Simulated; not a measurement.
## La5Tl3 (I4/mcm): relaxation for a chemical potential

A reference phase for chemical potentials: La5Tl3 (I4/mcm).

Program: an electronic-structure code. Level of theory: plane-wave PAW DFT, PBEsol; relaxation of a reference phase for chemical potentials; PAW set soft_1. Results are calculated unless marked as measured.

## 1. The starting structure

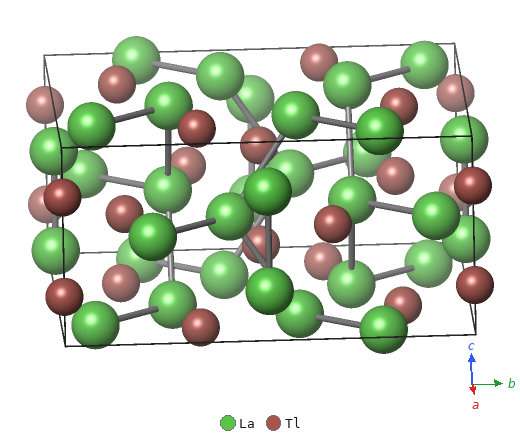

The starting structure, seen slightly off an axis (lanthanum green, thallium brown). This picture shows the conventional cell, with its axes. Some periodic images of atoms are drawn too.

## 2. Reference phase

Lattice and positions are set free, within the symmetry that the program keeps.

Contents of pbesol/input.yaml:

```yaml
crystal:
  lattice:
    - [-6.43854, 6.43854, 3.196451]
    - [6.43854, -6.43854, 3.196451]
    - [6.43854, 6.43854, -3.196451]
  atoms:
    - { symbol: La, position: [0.0826425, 0.2211875, 0.30383] }
    - { symbol: La, position: [0.9173575, 0.7788125, 0.69617] }
    - { symbol: La, position: [0.5826425, 0.2788125, 0.861455] }
    - { symbol: La, position: [0.4173575, 0.7211875, 0.138545] }
    - { symbol: La, position: [0.7788125, 0.0826425, 0.861455] }
    - { symbol: La, position: [0.2211875, 0.9173575, 0.138545] }
    - { symbol: La, position: [0.7211875, 0.5826425, 0.30383] }
    - { symbol: La, position: [0.2788125, 0.4173575, 0.69617] }
    - { symbol: La, position: [0.75, 0.25, 0.5] }
    - { symbol: La, position: [0.25, 0.75, 0.5] }
    - { symbol: Tl, position: [0.1633855, 0.6633855, 0.826771] }
    - { symbol: Tl, position: [0.8366145, 0.3366145, 0.173229] }
    - { symbol: Tl, position: [0.6633855, 0.8366145, 0.5] }
    - { symbol: Tl, position: [0.3366145, 0.1633855, 0.5] }
    - { symbol: Tl, position: [0.75, 0.75, 0.0] }
    - { symbol: Tl, position: [0.25, 0.25, 0.0] }
basis:
  ecutwfc: 420
  xc_grid: 2
hamiltonian:
  xc: pbesol
  pseudopotentials: { kind: paw, paw: { folder: soft_1 }, xc_functional: pbe }
kpoints:
  mp_grid: { grid: [7, 7, 7] }
scf:
  occupations: { method: fermi_dirac, width: 0.05 }
  max_iter: 150
output:
  forces: true
  stress: true
relax:
  f_tol: 0.01
  max_steps: 60
  cell: {}
checkpoint:
  write: "../pbesol.run"
  compress: false
  write_wavefunctions: false
  write_every: 100000
```

Started as:

```bash
$ dft run input.yaml --threads 4 --pin off --max-ram 6594MiB --backend cpu --events-out ev --progress --plain --runs-dir out
```

Numbers of over 12 decimals in the logs are rounded to 6 here.

What it wrote:

```text
[... repeated set-up lines and file paths are left out, and long positions are rounded to six places ...]
Engine: dft, aarch64-unknown-linux-gnu
Pseudopotentials: kind: paw
Pseudopotential: La, paw, valence charge 11, recommended cutoff 420 eV (normal), soft_1/La.paw
Pseudopotential: Tl, paw, valence charge 13, recommended cutoff 420 eV (normal), soft_1/Tl.paw
Functional definition: PBEsol
  exchange = pbesol_x
  correlation = pbesol_c
Crystal: 16 atoms, lattice volume = 530.033 Å³
Basis set: ecut = 420 eV, 10343 PW (Γ), exchange–correlation on 144×144×144 points (8 copies of the dense FFT grid, shifted against one another)
Bands: 113, of which v1, the nominal top of the filled ones, is band 94 counted from 1 (93 counted from 0)
Symmetry: 16 space group operations
Space group: I4/mcm (ITA 140), of the structure as read, at distance tolerance 8.1e-5 Å
k-points: 40 of 343
Non-local potential: La, projectors of the file, l = 0: 3, l = 1: 2, l = 2: 2, l = 3: 3
Non-local potential: Tl, projectors of the file, l = 0: 2, l = 1: 2, l = 2: 2, l = 3: 1
PAW form: soft (Blöchl's): semilocal exchange-correlation on the pseudo side does not see the compensation charge
PAW frozen core: La, regenerated for the run's functional, and the local potential with it (the file was generated under x = pbe(κ = 0.804, μ = 0.219515), c = pbe(β = 0.066725))
PAW frozen core: Tl, regenerated for the run's functional, and the local potential with it (the file was generated under x = pbe(κ = 0.804, μ = 0.219515), c = pbe(β = 0.066725))
PAW one-centre angular grid: La, 590 points (default); XC on 64 Gauss nodes
PAW one-centre angular grid: Tl, 590 points (default); XC on 64 Gauss nodes
Initial density: superposition of atomic densities (chi_scale 0.1, normalization cell, long waves kept (reshape's long-wave potential 0.07 eV rms))
Initial wavefunctions: pseudopotential atomic-orbital guess
Functional: x = pbesol(κ = 0.804, μ = 0.123457), c = pbesol(β = 0.046)
SCF iter   1: F=—  HF=-129414.620234 eV  |F-HF|=—  |Δ(HF+E_count)|=         —  Δρ=4.70e-2  dr2=7.20e1  ethr=3.10e-3  ⟨swp⟩=5.6  Hψ=20726  notcnv=0
preconditioner: auto → Kerker (q_TF=auto, 2.295 Å⁻¹)  [metal: Δε(μ)=0.008 eV  Ē_g=10.290 eV  σ=0.050 eV  W_gap=0.04  n_scr=118 (ndim 8)  ℏωp=20.9 eV  f_vac=0.000  D(μ)=22.76/eV (n_scr^D=186)]
SCF iter   2: F=—  HF=-129408.045699 eV  |F-HF|=—  |Δ(HF+E_count)|=    6.57e0  Δρ=1.96e-2  dr2=1.12e1  ethr=3.10e-3  ⟨swp⟩=6.0  Hψ=9132  notcnv=0  defer=1
SCF iter   3: F=—  HF=-129406.776457 eV  |F-HF|=—  |Δ(HF+E_count)|=    1.27e0  Δρ=7.32e-3  dr2=4.77e-1  ethr=3.10e-3  ⟨swp⟩=5.5  Hψ=8797  notcnv=0  defer=2
SCF iter   4: F=—  HF=-129406.694152 eV  |F-HF|=—  |Δ(HF+E_count)|=   8.23e-2  Δρ=2.18e-3  dr2=1.15e-1  ethr=2.54e-4  ⟨swp⟩=8.9  Hψ=14122  notcnv=0  defer=46
SCF iter   5: F=—  HF=-129406.687994 eV  |F-HF|=—  |Δ(HF+E_count)|=   6.16e-3  Δρ=9.74e-4  dr2=5.62e-3  ethr=6.11e-5  ⟨swp⟩=5.0  Hψ=8385  notcnv=0  defer=16
SCF iter   6: F=—  HF=-129406.686956 eV  |F-HF|=—  |Δ(HF+E_count)|=   1.04e-3  Δρ=3.70e-4  dr2=1.65e-3  ethr=2.99e-6  ⟨swp⟩=2.5  Hψ=9182  notcnv=0  defer=3
SCF iter   7: F=—  HF=-129406.686732 eV  |F-HF|=—  |Δ(HF+E_count)|=   2.25e-4  Δρ=6.87e-5  dr2=6.32e-5  ethr=8.78e-7  ⟨swp⟩=2.2  Hψ=8666  notcnv=0
SCF iter   8: F=—  HF=-129406.686918 eV  |F-HF|=—  |Δ(HF+E_count)|=   1.87e-4  Δρ=1.76e-5  dr2=5.66e-6  ethr=3.36e-8  ⟨swp⟩=2.1  Hψ=5166  notcnv=0  defer=1
SCF iter   9: F=—  HF=-129406.686918 eV  |F-HF|=—  |Δ(HF+E_count)|=   3.31e-7  Δρ=4.98e-6  dr2=1.85e-7  ethr=3.01e-9  ⟨swp⟩=2.1  Hψ=6720  notcnv=0
SCF iter  10: F=-129406.686918 eV  HF=-129406.686918 eV  |F-HF|=1.85e-9  |Δ(HF+E_count)|=   2.74e-8  Δρ=7.21e-7  dr2=4.83e-9  ethr=5.32e-11  ⟨swp⟩=5.0  Hψ=18174  notcnv=0
SCF 1 converged in 10 iterations: F = -129406.686918 eV  dr2 = 4.83e-9
  greatest PAW one-centre occupation: 0.972 electrons in one spin orbital (limit 2), on the La atom at site 7 (counted from 0), in its partial waves of l = 0
relax step   1: F+E_penalty+E_count = -129406.68691813 eV  Δ(F+E_penalty+E_count) = +0.000e0 eV  max|allowed force component| = 9.389e-2 eV/Å  Δτ_max = 0.0000 Å  P = -2.421 GPa  Ω = 530.033 Å³  (10 SCF iters, dr2 threshold 1.00e-7 eV, accepted)
[... the SCF cycles and remarks between the steps are left out from here to the last step ...]
relax step   2: F+E_penalty+E_count = -129406.89698208 eV  Δ(F+E_penalty+E_count) = -2.101e-1 eV  max|allowed force component| = 1.529e-1 eV/Å  Δτ_max = 0.0407 Å  P = +1.037 GPa  Ω = 492.812 Å³  energy of the carried Pulay correction = +1.901e-3 eV  (7 SCF iters, dr2 threshold 1.60e-6 eV, accepted)
relax step   3: F+E_penalty+E_count = -129406.94139492 eV  Δ(F+E_penalty+E_count) = -4.441e-2 eV  max|allowed force component| = 1.505e-2 eV/Å  Δτ_max = 0.0253 Å  P = -0.086 GPa  Ω = 502.269 Å³  energy of the carried Pulay correction = +1.405e-3 eV  (6 SCF iters, dr2 threshold 1.60e-6 eV, accepted)
relax step   4: F+E_penalty+E_count = -129406.94322923 eV  Δ(F+E_penalty+E_count) = -1.834e-3 eV  max|allowed force component| = 4.650e-3 eV/Å  Δτ_max = 0.0033 Å  P = -0.029 GPa  Ω = 501.566 Å³  energy of the carried Pulay correction = +1.441e-3 eV  (6 SCF iters, dr2 threshold 1.65e-7 eV, accepted)
relax step   5: F+E_penalty+E_count = -129406.94398297 eV  Δ(F+E_penalty+E_count) = -7.537e-4 eV  max|allowed force component| = 3.037e-3 eV/Å  Δτ_max = 0.0022 Å  P = +0.005 GPa  Ω = 500.961 Å³  energy of the carried Pulay correction = +1.473e-3 eV  (6 SCF iters, dr2 threshold 3.91e-8 eV, accepted)
Basis set: ecut = 420 eV, 9803 PW (Γ), exchange–correlation on 128×128×128 points (8 copies of the dense FFT grid, shifted against one another)
Initial wavefunctions: pseudopotential atomic-orbital guess (no wavefunctions were taken with the density)
iter 1 solved again at ethr=9.16e-8 eV; its pass at ethr=3.10e-3 eV (dr2=1.72e-4 eV) is discarded
SCF iter   1: F=—  HF=-129406.942795 eV  |F-HF|=—  |Δ(HF+E_count)|=         —  Δρ=2.57e-5  dr2=5.63e-7  ethr=9.16e-8  ⟨swp⟩=4.0  Hψ=35094  notcnv=0
SCF iter   2: F=—  HF=-129406.942602 eV  |F-HF|=—  |Δ(HF+E_count)|=   1.93e-4  Δρ=1.35e-5  dr2=1.48e-7  ethr=3.00e-10  ⟨swp⟩=2.5  Hψ=8367  notcnv=0
SCF iter   3: F=—  HF=-129406.942602 eV  |F-HF|=—  |Δ(HF+E_count)|=   2.22e-7  Δρ=1.47e-6  dr2=3.65e-9  ethr=7.89e-11  ⟨swp⟩=2.0  Hψ=7329  notcnv=0
SCF iter   4: F=—  HF=-129406.942602 eV  |F-HF|=—  |Δ(HF+E_count)|=   1.72e-9  Δρ=1.88e-7  dr2=6.53e-10  ethr=1.94e-12  ⟨swp⟩=2.0  Hψ=8484  notcnv=0
SCF iter   5: F=—  HF=-129406.942602 eV  |F-HF|=—  |Δ(HF+E_count)|=    0.00e0  Δρ=1.08e-7  dr2=2.24e-10  ethr=1.00e-12  ⟨swp⟩=5.0  Hψ=17424  notcnv=0
SCF iter   6: F=-129406.942602 eV  HF=-129406.942602 eV  |F-HF|=4.37e-11  |Δ(HF+E_count)|=  5.82e-11  Δρ=3.28e-8  dr2=1.36e-11  ethr=1.00e-12  ⟨swp⟩=4.2  Hψ=13056  notcnv=0
SCF 6 converged in 6 iterations: F = -129406.942602 eV  dr2 = 1.36e-11
relax step   6: F+E_penalty+E_count = -129406.94260174 eV  Δ(F+E_penalty+E_count) = +1.381e-3 eV  max|allowed force component| = 3.074e-3 eV/Å  Δτ_max = 0.0000 Å  P = +0.004 GPa  Ω = 500.961 Å³  stress off target by 8.77e-3 GPa  SCF on the basis re-selected at this cell (its energy is not comparable with the rows above)  (6 SCF iters)
basis re-selected at this cell: Δ(F+E_penalty+E_count) = +1.381e-3 eV, ΔP = -0.001 GPa vs the last step (what re-selecting the basis moved, of the pressure what is left beyond the Pulay correction that the steps carried, after the strain that the cell walked [...]
SCF converged after 6 iterations
Free energy (F): -129406.942602 eV
Harris-Foulkes:  -129406.942602 eV  (|F-HF|=4.37e-11)
Internal energy: -129406.783670 eV  (E = F + TS)
E sigma→0 (E₀):  -129406.863136 eV
Entropy (-TS):   -0.158932 eV (-9.933 meV/atom)
Fermi energy:    11.770969 eV
--- Per-component energies (eV) ---
  E_band       = -210.404607
  E_kinetic    = 3475.048689
  E_local      = -8103.954942  (includes V_loc(G=0)·N_el)
  E_nonlocal   = 2778.087285
  E_hartree    = 3012.570868
  E_xc         = -2527.326913
  E_vxc        = -2193.023131  (∫ρ·V_xc dr)
  E_paw        = -113519.438871  (= ΣΔE_a)
  E_vpaw       = -2191.704004  (= ΣTr[D̂ρ^β])
  E_aug_tail   = -0.000260  (compensation charges beyond the density's cutoff)
  E_ewald      = -14523.689883
  E_core_change = 1.920358  (= ΣΔE_core)
  E_smearing   = -0.158932  (= −TS)
  E_closure    = 0.000000  (closes the sum)
  Σ components = -129406.942602   (vs F -129406.942602, Δ=0.00e0)
--- Forces (eV/Å), atoms counted from 1 ---
  atom   1  La     0.00189853    -0.00307418     0.00000000
  atom   2  La    -0.00189853     0.00307418    -0.00000000
  atom   3  La    -0.00189853    -0.00307418     0.00000000
  atom   4  La     0.00189853     0.00307418     0.00000000
  atom   5  La    -0.00307418    -0.00189853    -0.00000000
  atom   6  La     0.00307418     0.00189853     0.00000000
  atom   7  La    -0.00307418     0.00189853    -0.00000000
  atom   8  La     0.00307418    -0.00189853     0.00000000
  atom   9  La    -0.00000000     0.00000000    -0.00000000
  atom  10  La     0.00000000     0.00000000     0.00000000
  atom  11  Tl    -0.00096421    -0.00096421     0.00000000
  atom  12  Tl     0.00096421     0.00096421    -0.00000000
  atom  13  Tl     0.00096421    -0.00096421     0.00000000
  atom  14  Tl    -0.00096421     0.00096421    -0.00000000
  atom  15  Tl    -0.00000000     0.00000000    -0.00000000
  atom  16  Tl    -0.00000000     0.00000000     0.00000000
  max |Σ_I F_I| component: 8.24e-18 eV/Å
--- Stress (GPa, compression-positive) ---
        0.008770       0.000000       0.000000
        0.000000       0.008770      -0.000000
        0.000000      -0.000000      -0.005546
  P = ⅓ Tr σ = 0.0040 GPa (0.040 kbar)
--- Relaxed structure (5 steps of the walk, 5 accepted, 1 SCFs on fresh bases) ---
  F+E_penalty+E_count = -129406.94260174 eV   max|allowed force component| = 3.074e-3 eV/Å   (the final SCF, on the basis selected at the relaxed cell)
  cell:  # Å, volume = 500.9606 Å³
    - [-6.335065, 6.335065, 3.120623]
    - [6.335065, -6.335065, 3.120623]
    - [6.335065, 6.335065, -3.120623]
  atoms:
    - { symbol: La, position: [0.086108, 0.221610, 0.307719] }
    - { symbol: La, position: [0.913892, 0.778390, 0.692281] }
    - { symbol: La, position: [0.586108, 0.278390, 0.864498] }
    - { symbol: La, position: [0.413892, 0.721610, 0.135502] }
    - { symbol: La, position: [0.778390, 0.086108, 0.864498] }
    - { symbol: La, position: [0.221610, 0.913892, 0.135502] }
    - { symbol: La, position: [0.721610, 0.586108, 0.307719] }
    - { symbol: La, position: [0.278390, 0.413892, 0.692281] }
    - { symbol: La, position: [0.75, 0.250000, 0.5] }
    - { symbol: La, position: [0.250000, 0.75, 0.5] }
    - { symbol: Tl, position: [0.161249, 0.661249, 0.822497] }
    - { symbol: Tl, position: [0.838751, 0.338751, 0.177503] }
    - { symbol: Tl, position: [0.661249, 0.838751, 0.5] }
    - { symbol: Tl, position: [0.338751, 0.161249, 0.5] }
    - { symbol: Tl, position: [0.750000, 0.750000, 0] }
    - { symbol: Tl, position: [0.250000, 0.250000, 0] }
```

Run time: 4.8 min. Hardware: 4 threads of Arm Neoverse V1, shared host; peak memory 3 GiB.

Relaxation path:

```csv
step,energy less that of the first step (eV),largest force component (eV/Å),pressure (GPa),volume (Å³)
1,0.0000,0.0939,-2.42,530.03
2,-0.2101,0.1529,1.04,492.81
3,-0.2545,0.0151,-0.09,502.27
4,-0.2563,0.0046,-0.03,501.57
5,-0.2571,0.0030,0.00,500.96
6*,-0.2557,0.0031,0.00,500.96
```

Relaxation steps marked * repeat the geometry before them on a plane-wave basis chosen anew for their cell, so energy and pressure can jump there.

Forces are held to the 16 operations that the run works with; a distortion that breaks them can't arise in this run.

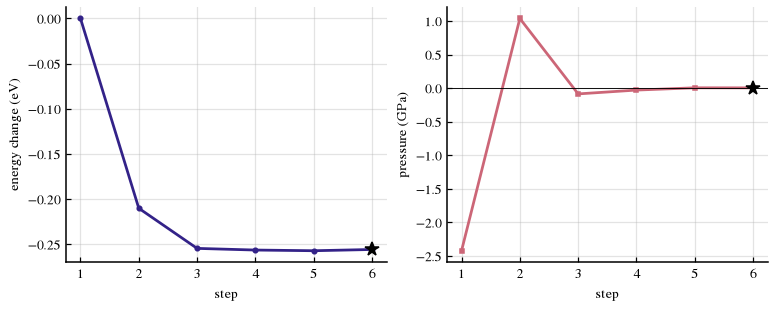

Energy and pressure along the relaxation. Stars mark steps on a basis chosen anew.

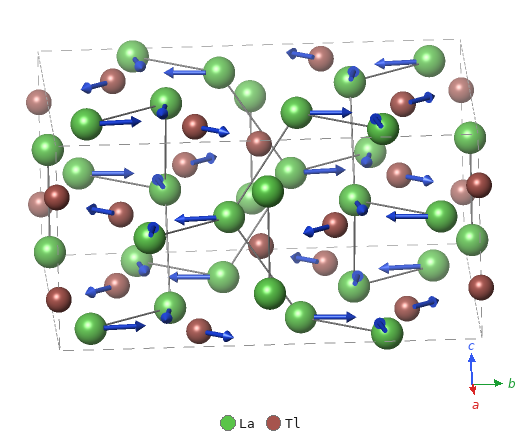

Displacements in the relaxation, exaggerated, measured against the changing cell; the longest in the cell stands for 0.04 Å. Some periodic images of atoms are drawn too.

| conventional cell, symmetrised | before | after | change |
| --- | --- | --- | --- |
| a (Å) | 12.877 | 12.670 | -1.6 % |
| b (Å) | 12.877 | 12.670 | -1.6 % |
| c (Å) | 6.393 | 6.241 | -2.4 % |
| volume (Å³/atom) | 33.13 | 31.31 | -5.5 % |

The atoms that moved most (Å, as changes of fractional coordinates times the final cell):

| atom | dx | dy | dz | length |
| --- | --- | --- | --- | --- |
| La5 | 0.044 | -0.005 | 0.000 | 0.044 |
| La4 | 0.005 | -0.044 | 0.000 | 0.044 |
| La1 | 0.005 | 0.044 | 0.000 | 0.044 |
| La7 | 0.044 | 0.005 | 0.000 | 0.044 |
| La8 | -0.044 | -0.005 | 0.000 | 0.044 |
| La3 | -0.005 | 0.044 | 0.000 | 0.044 |
| La6 | -0.044 | 0.005 | 0.000 | 0.044 |
| La2 | -0.005 | -0.044 | 0.000 | 0.044 |

Final coordinates:

```xyz
16
Lattice="-6.3351 6.3351 3.1206 6.3351 -6.3351 3.1206 6.3351 6.3351 -3.1206" Properties=species:S:1:pos:R:3 pbc="T T T"
La    2.8078    1.0910    0.0000
La    3.5272    5.2441    3.1206
La    3.5272    7.4261    0.0000
La    2.8078   -1.0910    3.1206
La    1.0910    9.8623    0.0000
La    5.2441   -3.5272    3.1206
La    1.0910    2.8078    3.1206
La    5.2441    3.5272    0.0000
La    0.0000    6.3351    1.5603
La    6.3351    0.0000    1.5603
Tl    8.3781    2.0430    0.0000
Tl   -2.0430    4.2920    3.1206
Tl    4.2920    2.0430    3.1206
Tl    2.0430    4.2920    0.0000
Tl    0.0000    0.0000    4.6809
Tl    0.0000    0.0000    1.5603
```

This step gave:

| Item | Value |
| --- | --- |
| energy per atom on the program's zero | -8087.9289 eV |

The relaxation ends with a largest force component of 0.0031 eV/Å and a pressure of 0.00 GPa.

## 3. What came out

- formation energy from La (dhcp) and Tl (hcp): -0.382 eV/atom
- volume per atom, start and end: 33.13 and 31.31 Å³
- cell vectors at the end, lengths: 9.487, 9.487, 9.487 Å

The cell shrank by 5.5 % in volume. From the first step to the last the energy fell by 0.256 eV, across changes of basis, and the largest move was 0.044 Å (La5 and 7 other atoms alike). The energy per atom is on the program's own zero and has a meaning only in differences between runs alike.

[Logs are printed without paths, hosts, clocks, repeated set-up lines and the standing remarks that a program may print on its own settings, such as how far it seeks lower states.]

[Elemental Th, Pa, Ac and Ra were run at their measured lattice, without relaxation.]

[Hosts, paths, dates, database ids (printed as entryN), source tags and the programs' standing remarks are cut or masked in the printed files.]
